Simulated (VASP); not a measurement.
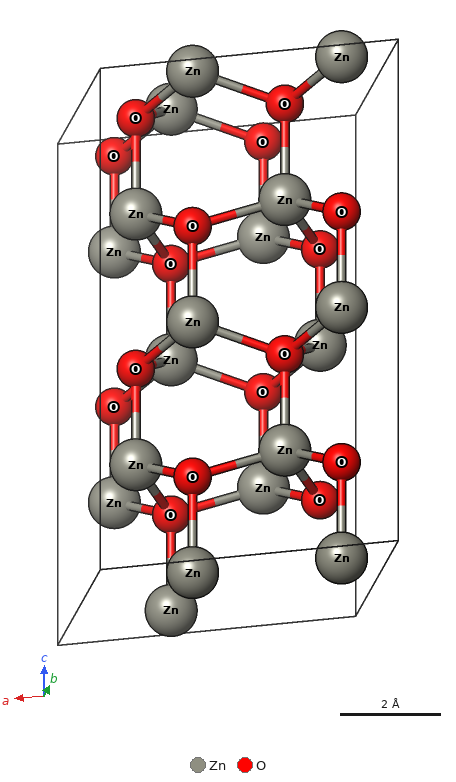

Fig. 1: The starting structure (ball-and-stick view of the cell of the calculation, seen at an oblique angle). An atom can appear more than once, as a periodic image. Near neighbours in the periodic cell (some may lie outside the picture): Zn has 4 O at 1.97 to 1.99 Å; O has 3 Zn at 1.97 to 1.99 Å; O has 4 Zn at 1.97 to 1.99 Å.

Zn$_{15}$O$_{16}$: geometry relaxation (part 1 of 8)

- system: Zn$_{15}$O$_{16}$ (defect cell, 31 atoms in the cell)
- method: Kohn-Sham DFT of a periodic cell, PBEsol, VASP PAW PBE potentials, recommended, spin-polarised (VASP 6.6.1)

The structure derives from an entry of the Crystallography Open Database.

**OSZICAR**
```
N       E                     dE             d eps       ncg     rms          rms(c)
DAV:   1     0.351386372905E+04    0.35139E+04   -0.11133E+05  3984   0.217E+03
DAV:   2     0.644560025562E+03   -0.28693E+04   -0.27143E+04  3984   0.597E+02
DAV:   3    -0.840030984184E+02   -0.72856E+03   -0.69771E+03  4154   0.250E+02
DAV:   4    -0.167617954913E+03   -0.83615E+02   -0.81758E+02  4512   0.903E+01
DAV:   5    -0.169625523978E+03   -0.20076E+01   -0.19956E+01  4408   0.148E+01    0.386E+01
DAV:   6    -0.146899023885E+03    0.22727E+02   -0.75119E+01  6776   0.872E+01    0.267E+01
DAV:   7    -0.149419523645E+03   -0.25205E+01   -0.44185E+01  5160   0.297E+01    0.189E+01
DAV:   8    -0.149379712230E+03    0.39811E-01   -0.23530E+01  5696   0.313E+01    0.134E+01
DAV:   9    -0.148709107704E+03    0.67060E+00   -0.49021E+00  5808   0.112E+01    0.700E+00
DAV:  10    -0.148034167991E+03    0.67494E+00   -0.14081E+00  6536   0.956E+00    0.342E+00
DAV:  11    -0.147947946344E+03    0.86222E-01   -0.66618E-01  5456   0.383E+00    0.239E+00
DAV:  12    -0.147932141924E+03    0.15804E-01   -0.88555E-02  4968   0.242E+00    0.220E+00
DAV:  13    -0.147929411029E+03    0.27309E-02   -0.26400E-02  4424   0.754E-01    0.218E+00
DAV:  14    -0.147924241913E+03    0.51691E-02   -0.27367E-03  5184   0.119E+00    0.213E+00
DAV:  15    -0.147852057484E+03    0.72184E-01   -0.43373E-02  5344   0.417E+00    0.166E+00
DAV:  16    -0.147854165778E+03   -0.21083E-02   -0.12553E-01  6792   0.421E+00    0.398E+00
DAV:  17    -0.147813461443E+03    0.40704E-01   -0.23090E-01  5234   0.240E+00    0.129E+00
DAV:  18    -0.147819847095E+03   -0.63857E-02   -0.13349E-02  4672   0.626E-01    0.116E+00
DAV:  19    -0.147816431962E+03    0.34151E-02   -0.41852E-03  5048   0.103E+00    0.949E-01
DAV:  20    -0.147813879357E+03    0.25526E-02   -0.41329E-03  5392   0.130E+00    0.836E-01
DAV:  21    -0.147810391583E+03    0.34878E-02   -0.11723E-02  5912   0.883E-01    0.398E-01
DAV:  22    -0.147810544561E+03   -0.15298E-03   -0.35960E-03  4704   0.260E-01    0.427E-01
DAV:  23    -0.147810575703E+03   -0.31142E-04   -0.86113E-04  5264   0.146E-01    0.488E-01
DAV:  24    -0.147809944728E+03    0.63097E-03   -0.45244E-03  5072   0.118E+00    0.222E-01
DAV:  25    -0.147810124819E+03   -0.18009E-03   -0.95426E-04  5512   0.371E-01    0.260E-01
DAV:  26    -0.147809941611E+03    0.18321E-03   -0.32929E-04  5344   0.276E-01    0.186E-01
DAV:  27    -0.147809774129E+03    0.16748E-03   -0.28868E-04  5112   0.174E-01    0.592E-02
DAV:  28    -0.147809789238E+03   -0.15108E-04   -0.67458E-05  4136   0.399E-02    0.411E-02
DAV:  29    -0.147809788838E+03    0.39933E-06   -0.10487E-05  2744   0.250E-02
   1 F= -.14780979E+03 E0= -.14780412E+03  d E =-.147810E+03  mag=    -0.0022
       N       E                     dE             d eps       ncg     rms          rms(c)
DAV:   1    -0.147937435886E+03   -0.12765E+00   -0.11400E+02  3984   0.296E+01    0.191E+00
DAV:   2    -0.148134442325E+03   -0.19701E+00   -0.21191E+00  4416   0.504E+00    0.148E+00
DAV:   3    -0.148158253556E+03   -0.23811E-01   -0.30665E-01  4816   0.331E+00    0.319E+00
DAV:   4    -0.148120387579E+03    0.37866E-01   -0.17842E-01  5024   0.230E+00    0.978E-01
DAV:   5    -0.148118445464E+03    0.19421E-02   -0.20167E-02  5424   0.928E-01    0.557E-01
DAV:   6    -0.148117269284E+03    0.11762E-02   -0.10826E-02  5880   0.108E+00    0.304E-01
DAV:   7    -0.148118626394E+03   -0.13571E-02   -0.63906E-03  4820   0.636E-01    0.466E-01
DAV:   8    -0.148117607269E+03    0.10191E-02   -0.14545E-03  4760   0.177E-01    0.318E-01
DAV:   9    -0.148117031591E+03    0.57568E-03   -0.17304E-03  5184   0.440E-01    0.140E-01
DAV:  10    -0.148117309520E+03   -0.27793E-03   -0.54610E-04  4944   0.176E-01    0.107E-01
DAV:  11    -0.148117420320E+03   -0.11080E-03   -0.20096E-04  4624   0.612E-02    0.133E-01
DAV:  12    -0.148117145851E+03    0.27447E-03   -0.23181E-04  4552   0.133E-01    0.884E-02
DAV:  13    -0.148117120731E+03    0.25120E-04   -0.26363E-04  5056   0.712E-02    0.466E-02
DAV:  14    -0.148117194342E+03   -0.73611E-04   -0.75011E-05  4320   0.747E-02    0.147E-02
DAV:  15    -0.148117198691E+03   -0.43493E-05   -0.17229E-05  2808   0.283E-02
   2 F= -.14811720E+03 E0= -.14811196E+03  d E =-.307410E+00  mag=    -0.0001
       N       E                     dE             d eps       ncg     rms          rms(c)
DAV:   1    -0.148109928028E+03    0.72663E-02   -0.29712E+01  3984   0.153E+01    0.980E-01
DAV:   2    -0.148162620578E+03   -0.52693E-01   -0.56496E-01  4424   0.256E+00    0.825E-01
DAV:   3    -0.148167958936E+03   -0.53384E-02   -0.42591E-02  4864   0.161E+00    0.155E+00
DAV:   4    -0.148158525384E+03    0.94336E-02   -0.20894E-02  5040   0.133E+00    0.487E-01
DAV:   5    -0.148158095482E+03    0.42990E-03   -0.62656E-03  5632   0.794E-01    0.236E-01
DAV:   6    -0.148157810682E+03    0.28480E-03   -0.31396E-03  5440   0.548E-01    0.967E-02
DAV:   7    -0.148157957796E+03   -0.14711E-03   -0.16207E-03  4720   0.353E-01    0.100E-01
DAV:   8    -0.148158015476E+03   -0.57679E-04   -0.21270E-04  4904   0.107E-01    0.132E-01
DAV:   9    -0.148157919877E+03    0.95599E-04   -0.10675E-04  3760   0.582E-02    0.686E-02
DAV:  10    -0.148157892805E+03    0.27072E-04   -0.86969E-05  4304   0.562E-02    0.248E-02
DAV:  11    -0.148157895377E+03   -0.25717E-05   -0.47515E-05  4000   0.295E-02
   3 F= -.14815790E+03 E0= -.14815314E+03  d E =-.348107E+00  mag=    -0.0053
       N       E                     dE             d eps       ncg     rms          rms(c)
DAV:   1    -0.148160342958E+03   -0.24502E-02   -0.15912E+01  3984   0.111E+01    0.730E-01
DAV:   2    -0.148198506246E+03   -0.38163E-01   -0.41128E-01  4416   0.219E+00    0.514E-01
DAV:   3    -0.148199038442E+03   -0.53220E-03   -0.12301E-02  4808   0.112E+00    0.591E-01
DAV:   4    -0.148197406247E+03    0.16322E-02   -0.72852E-03  5052   0.782E-01    0.426E-01
DAV:   5    -0.148196613377E+03    0.79287E-03   -0.19773E-03  5944   0.493E-01    0.201E-01
DAV:   6    -0.148196440994E+03    0.17238E-03   -0.24614E-03  4800   0.291E-01    0.633E-02
DAV:   7    -0.148196500553E+03   -0.59559E-04   -0.83044E-04  4608   0.221E-01    0.561E-02
DAV:   8    -0.148196510735E+03   -0.10183E-04   -0.92648E-05  5024   0.856E-02    0.589E-02
DAV:   9    -0.148196517302E+03   -0.65670E-05   -0.25396E-05  2824   0.216E-02
   4 F= -.14819652E+03 E0= -.14819184E+03  d E =-.386219E-01  mag=    -0.0292
       N       E                     dE             d eps       ncg     rms          rms(c)
DAV:   1    -0.148171383410E+03    0.25127E-01   -0.17678E+01  3984   0.117E+01    0.779E-01
DAV:   2    -0.148214018002E+03   -0.42635E-01   -0.45888E-01  4432   0.230E+00    0.515E-01
DAV:   3    -0.148213184518E+03    0.83348E-03   -0.10297E-02  4680   0.937E-01    0.440E-01
DAV:   4    -0.148213508827E+03   -0.32431E-03   -0.51204E-03  5144   0.697E-01    0.619E-01
DAV:   5    -0.148212111920E+03    0.13969E-02   -0.35066E-03  5984   0.546E-01    0.224E-01
DAV:   6    -0.148212469975E+03   -0.35806E-03   -0.36545E-03  5320   0.318E-01    0.265E-01
DAV:   7    -0.148212448170E+03    0.21805E-04   -0.10445E-03  4344   0.108E-01    0.251E-01
DAV:   8    -0.148212021528E+03    0.42664E-03   -0.55878E-04  5224   0.139E-01    0.144E-01
DAV:   9    -0.148211960428E+03    0.61100E-04   -0.59904E-04  5656   0.169E-01    0.102E-01
DAV:  10    -0.148211959011E+03    0.14174E-05   -0.19639E-04  5256   0.888E-02    0.251E-02
DAV:  11    -0.148211975681E+03   -0.16671E-04   -0.54652E-05  4264   0.335E-02    0.186E-02
DAV:  12    -0.148211977063E+03   -0.13817E-05   -0.52750E-06  2344   0.234E-02
   5 F= -.14821198E+03 E0= -.14820735E+03  d E =-.540817E-01  mag=    -0.0997
       N       E                     dE             d eps       ncg     rms          rms(c)
DAV:   1    -0.148211697294E+03    0.27839E-03   -0.17752E-01  4048   0.117E+00    0.761E-02
DAV:   2    -0.148212118807E+03   -0.42151E-03   -0.45480E-03  4448   0.238E-01    0.578E-02
DAV:   3    -0.148212115234E+03    0.35732E-05   -0.13103E-04  4736   0.113E-01    0.587E-02
DAV:   4    -0.148212110331E+03    0.49029E-05   -0.64249E-05  2984   0.749E-02
   6 F= -.14821211E+03 E0= -.14820738E+03  d E =-.542150E-01  mag=    -0.1019
       N       E                     dE             d eps       ncg     rms          rms(c)
DAV:   1    -0.148210567496E+03    0.15477E-02   -0.44933E+00  3984   0.599E+00    0.372E-01
DAV:   2    -0.148221141557E+03   -0.10574E-01   -0.10430E-01  4464   0.109E+00    0.645E-01
DAV:   3    -0.148220645450E+03    0.49611E-03   -0.78269E-03  5040   0.807E-01    0.431E-01
DAV:   4    -0.148220208070E+03    0.43738E-03   -0.23286E-03  5200   0.359E-01    0.304E-01
DAV:   5    -0.148220468710E+03   -0.26064E-03   -0.56567E-04  4432   0.940E-02    0.364E-01
DAV:   6    -0.148219713125E+03    0.75559E-03   -0.90486E-04  5672   0.244E-01    0.197E-01
DAV:   7    -0.148219570195E+03    0.14293E-03   -0.78533E-04  5696   0.254E-01    0.951E-02
DAV:   8    -0.148219614478E+03   -0.44284E-04   -0.36986E-04  5464   0.135E-01    0.382E-02
DAV:   9    -0.148219614503E+03   -0.24847E-07   -0.13260E-04  5032   0.102E-01    0.254E-02
DAV:  10    -0.148219610389E+03    0.41138E-05   -0.17323E-05  2688   0.314E-02
   7 F= -.14821961E+03 E0= -.14821491E+03  d E =-.750006E-02  mag=    -0.1024
       N       E                     dE             d eps       ncg     rms          rms(c)
DAV:   1    -0.148218000561E+03    0.16139E-02   -0.13960E+00  3984   0.334E+00    0.211E-01
DAV:   2    -0.148221298134E+03   -0.32976E-02   -0.32665E-02  4488   0.615E-01    0.343E-01
DAV:   3    -0.148221166760E+03    0.13137E-03   -0.25943E-03  5024   0.468E-01    0.262E-01
DAV:   4    -0.148220887297E+03    0.27946E-03   -0.74929E-04  5128   0.220E-01    0.847E-02
DAV:   5    -0.148220877895E+03    0.94028E-05   -0.22619E-04  4912   0.112E-01    0.789E-02
DAV:   6    -0.148220898155E+03   -0.20261E-04   -0.23658E-04  5568   0.126E-01    0.980E-02
DAV:   7    -0.148220872782E+03    0.25373E-04   -0.77688E-05  4304   0.348E-02    0.734E-02
DAV:   8    -0.148220837457E+03    0.35326E-04   -0.86604E-05  3760   0.798E-02    0.156E-02
DAV:   9    -0.148220845453E+03   -0.79966E-05   -0.24068E-05  3040   0.483E-02
   8 F= -.14822085E+03 E0= -.14821611E+03  d E =-.873512E-02  mag=    -0.1057
       N       E                     dE             d eps       ncg     rms          rms(c)
DAV:   1    -0.148219740394E+03    0.10971E-02   -0.24360E+00  4016   0.418E+00    0.284E-01
DAV:   2    -0.148226395984E+03   -0.66556E-02   -0.54117E-02  4688   0.903E-01    0.823E-01
DAV:   3    -0.148224338365E+03    0.20576E-02   -0.72965E-03  4720   0.750E-01    0.236E-01
DAV:   4    -0.148224413031E+03   -0.74666E-04   -0.95857E-04  4952   0.237E-01    0.998E-02
DAV:   5    -0.148224376402E+03    0.36629E-04   -0.32851E-04  4912   0.176E-01    0.867E-02
DAV:   6    -0.148224394639E+03   -0.18238E-04   -0.34724E-04  5496   0.129E-01    0.105E-01
DAV:   7    -0.148224377807E+03    0.16832E-04   -0.97098E-05  4384   0.367E-02    0.896E-02
DAV:   8    -0.148224327375E+03    0.50432E-04   -0.90318E-05  3752   0.945E-02    0.274E-02
DAV:   9    -0.148224332613E+03   -0.52372E-05   -0.40215E-05  3800   0.433E-02
   9 F= -.14822433E+03 E0= -.14821963E+03  d E =-.348716E-02  mag=    -0.1039
       N       E                     dE             d eps       ncg     rms          rms(c)
DAV:   1    -0.148218729241E+03    0.55981E-02   -0.37587E+00  4016   0.519E+00    0.354E-01
DAV:   2    -0.148229136411E+03   -0.10407E-01   -0.83872E-02  4712   0.112E+00    0.106E+00
DAV:   3    -0.148225874272E+03    0.32621E-02   -0.11415E-02  4720   0.933E-01    0.296E-01
DAV:   4    -0.148225978205E+03   -0.10393E-03   -0.14178E-03  4872   0.287E-01    0.128E-01
DAV:   5    -0.148225924363E+03    0.53842E-04   -0.51612E-04  4936   0.220E-01    0.111E-01
DAV:   6    -0.148225987935E+03   -0.63572E-04   -0.56900E-04  5504   0.151E-01    0.152E-01
DAV:   7    -0.148225917884E+03    0.70051E-04   -0.17841E-04  4696   0.562E-02    0.116E-01
DAV:   8    -0.148225843743E+03    0.74141E-04   -0.18650E-04  4992   0.127E-01    0.413E-02
DAV:   9    -0.148225853350E+03   -0.96067E-05   -0.65551E-05  4216   0.435E-02
  10 F= -.14822585E+03 E0= -.14822121E+03  d E =-.500790E-02  mag=    -0.1011
       N       E                     dE             d eps       ncg     rms          rms(c)
DAV:   1    -0.148222542487E+03    0.33013E-02   -0.31051E+00  4048   0.461E+00    0.329E-01
DAV:   2    -0.148231747537E+03   -0.92050E-02   -0.70533E-02  4760   0.989E-01    0.106E+00
DAV:   3    -0.148228355968E+03    0.33916E-02   -0.10639E-02  4688   0.897E-01    0.268E-01
DAV:   4    -0.148228558611E+03   -0.20264E-03   -0.11923E-03  5024   0.270E-01    0.121E-01
DAV:   5    -0.148228556434E+03    0.21778E-05   -0.42983E-04  4936   0.183E-01    0.137E-01
DAV:   6    -0.148228671113E+03   -0.11468E-03   -0.26783E-04  4784   0.711E-02    0.185E-01
DAV:   7    -0.148228476170E+03    0.19494E-03   -0.35098E-04  4848   0.144E-01    0.107E-01
DAV:   8    -0.148228448797E+03    0.27373E-04   -0.23675E-04  5408   0.118E-01    0.569E-02
DAV:   9    -0.148228446675E+03    0.21220E-05   -0.71177E-05  4282   0.350E-02
  11 F= -.14822845E+03 E0= -.14822387E+03  d E =-.259333E-02  mag=    -0.0960
       N       E                     dE             d eps       ncg     rms          rms(c)
DAV:   1    -0.148222554649E+03    0.58941E-02   -0.35632E+00  4024   0.493E+00    0.350E-01
DAV:   2    -0.148232896165E+03   -0.10342E-01   -0.80892E-02  4752   0.105E+00    0.109E+00
DAV:   3    -0.148229342153E+03    0.35540E-02   -0.11723E-02  4696   0.940E-01    0.292E-01
DAV:   4    -0.148229509582E+03   -0.16743E-03   -0.12743E-03  4928   0.274E-01    0.130E-01
DAV:   5    -0.148229488448E+03    0.21134E-04   -0.48043E-04  4920   0.197E-01    0.133E-01
DAV:   6    -0.148229631878E+03   -0.14343E-03   -0.39193E-04  5080   0.930E-02    0.192E-01
DAV:   7    -0.148229425829E+03    0.20605E-03   -0.39769E-04  4752   0.125E-01    0.121E-01
DAV:   8    -0.148229386485E+03    0.39344E-04   -0.23257E-04  5376   0.129E-01    0.606E-02
DAV:   9    -0.148229386094E+03    0.39111E-06   -0.85883E-05  4472   0.367E-02
  12 F= -.14822939E+03 E0= -.14822493E+03  d E =-.353274E-02  mag=    -0.0909
       N       E                     dE             d eps       ncg     rms          rms(c)
DAV:   1    -0.148226595346E+03    0.27911E-02   -0.22574E+00  3984   0.406E+00    0.277E-01
DAV:   2    -0.148234306504E+03   -0.77112E-02   -0.49716E-02  5112   0.986E-01    0.116E+00
DAV:   3    -0.148230089859E+03    0.42166E-02   -0.10691E-02  4708   0.873E-01    0.168E-01
DAV:   4    -0.148230516623E+03   -0.42676E-03   -0.94990E-04  4644   0.206E-01    0.927E-02
DAV:   5    -0.148230495847E+03    0.20776E-04   -0.29242E-04  4936   0.191E-01    0.661E-02
DAV:   6    -0.148230538605E+03   -0.42758E-04   -0.27217E-04  5138   0.107E-01    0.110E-01
DAV:   7    -0.148230530955E+03    0.76497E-05   -0.67691E-05  4264   0.337E-02
  13 F= -.14823053E+03 E0= -.14822591E+03  d E =-.114486E-02  mag=    -0.0864
```

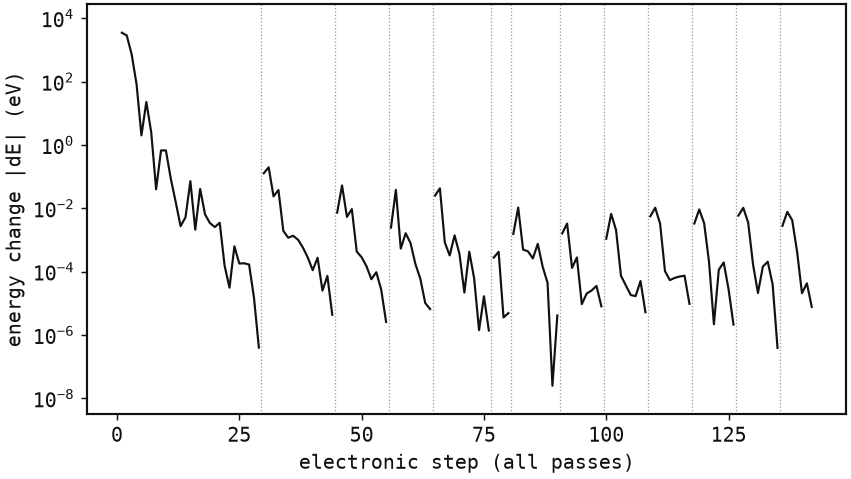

Fig. 2: Convergence of the self-consistent field: energy change |dE| against the electronic step. Each stretch between dotted lines is the SCF of one geometry step of a relaxation. The 13 ionic steps take 4 to 29 electronic steps each. The density is held fixed in the first few steps, and dE rises again when its update begins.

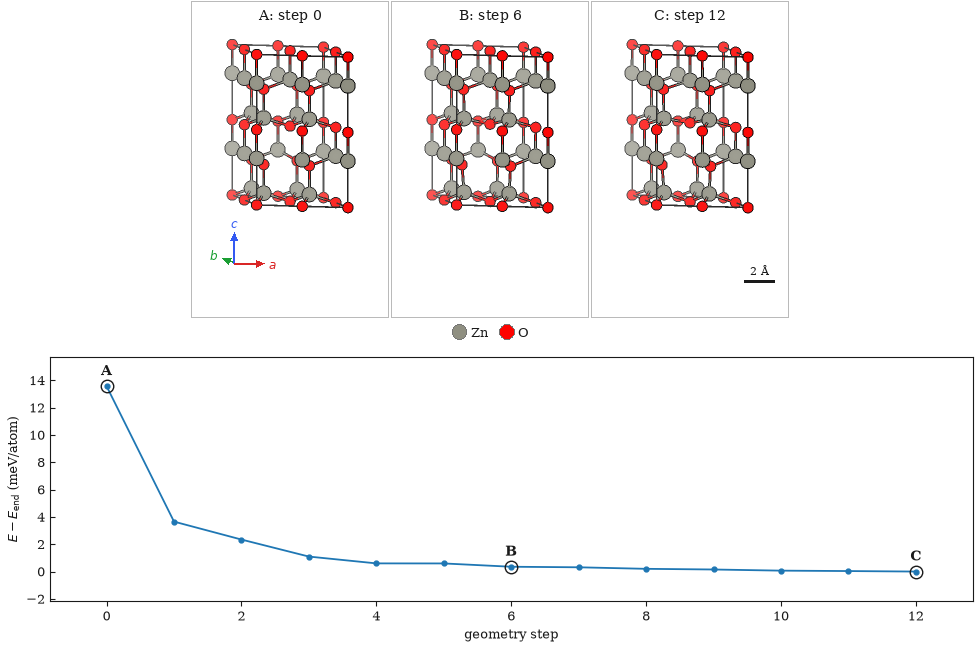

Fig. 3: Frames of the relaxation (ball-and-stick view of the cell of the calculation (origin shifted), seen slightly off an axis) above the curves, on which the letters mark them (steps are counted from 0).

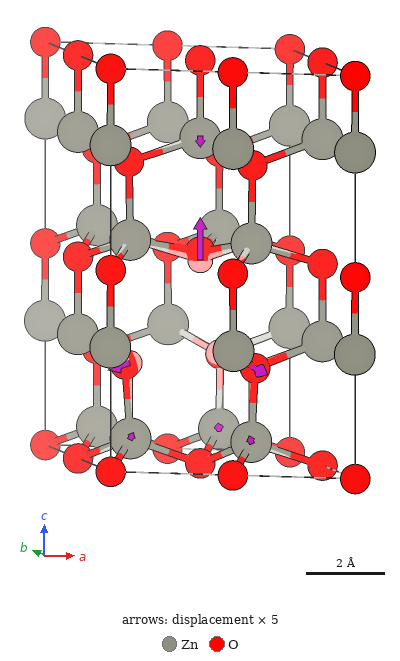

Fig. 4: Start (faint) and end (solid) with the displacements as pink arrows, magnified 5 times (ball-and-stick view of the cell of the calculation (origin shifted), seen slightly off an axis). The atom that moves furthest is O16 (0.22 Å). By element the largest moves are O 0.22 Å, Zn 0.06 Å. The cell stays as it was. Among the contacts that change: Zn10–O16 1.974 → 1.894 Å, Zn11–O27 1.988 → 1.918 Å, Zn2–O25 1.974 → 1.920 Å, Zn10–O26 1.988 → 2.022 Å. Among the angles that change: O17–Zn11–O27 108.1° → 114.8°, O16–Zn8–O24 108.1° → 101.8°, O25–Zn4–O29 110.8° → 104.9°. Over 12 geometry steps the energy falls by 13.6 meV per atom. Largest force component: 1 eV/Å at the start, 0.025 eV/Å at the end. (Atoms are counted from 1 in the order of the input.)

**Parts of OUTCAR**
```
SYSTEM = Zn15O16
   PREC = Accurate
   ENCUT = 450
   EDIFF = 1E-5
   ISMEAR = 0
   LREAL = Auto
   LASPH = .TRUE.
   NELM = 120
   ISIF = 2
   ISPIN = 2
   LORBIT = 11
   GGA = PS
   IBRION = 2
   NSW = 40
   EDIFFG = -0.03
```

The PBEsol relaxation behind this (31 atoms in its input) needed 40 min on 4 MPI ranks of Intel Xeon 6975P-C (Granite Rapids). The command was `mpirun -np 4 vasp_std > vasp.out`. The host was shared, so the time is rough.
